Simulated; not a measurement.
# Electron bands of La₂O₃

La₂O₃ in the trigonal space group P3̄m1; a = 3.931 Å and c = 6.112 Å. The bands below were calculated with the PBE functional (a plane-wave cutoff of 420 eV and 12 × 12 × 4 k-points). Dots are the computed points. Zero is the top of the valence band.

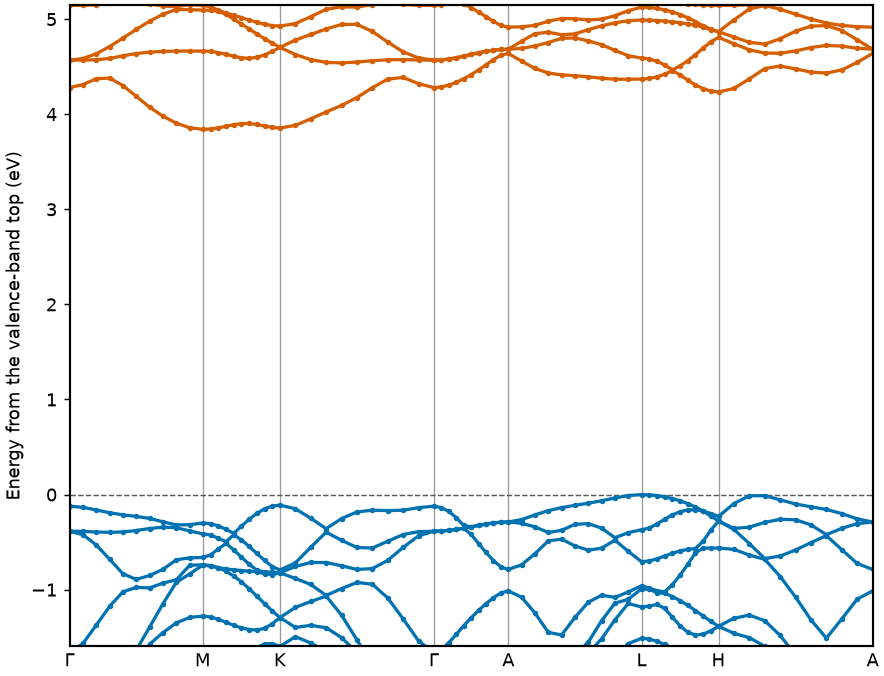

On the lines shown, the highest filled state is at L, the lowest empty one at M. The gap between them is 3.84 eV and indirect; the smallest vertical gap is 3.97 eV, at K. Another maximum, between H and A (about 30 % of the way from H), lies only 12 meV lower. Another minimum, at K, lies only 14 meV higher. Gaps from PBE tend to fall short of measured ones, often by a third or more.

| point | highest filled (eV) | lowest empty (eV) | difference (eV) |
| --- | --- | --- | --- |
| Γ | −0.12 | 4.28 | 4.40 |
| M | −0.30 | 3.84 | 4.14 |
| K | −0.11 | 3.86 | 3.97 |
| A | −0.29 | 4.64 | 4.93 |
| L | 0.00 | 4.37 | 4.37 |
| H | −0.23 | 4.23 | 4.46 |

Measured cost: 11 s on 1 × NVIDIA H100 80GB HBM3 (shared by up to 3 runs) with 3 threads of AMD EPYC 7R13 (Zen 3), shared host (SCF and bands, PBE, La2O3, 5 atoms, k-mesh 12×12×4, cutoff 420 eV).
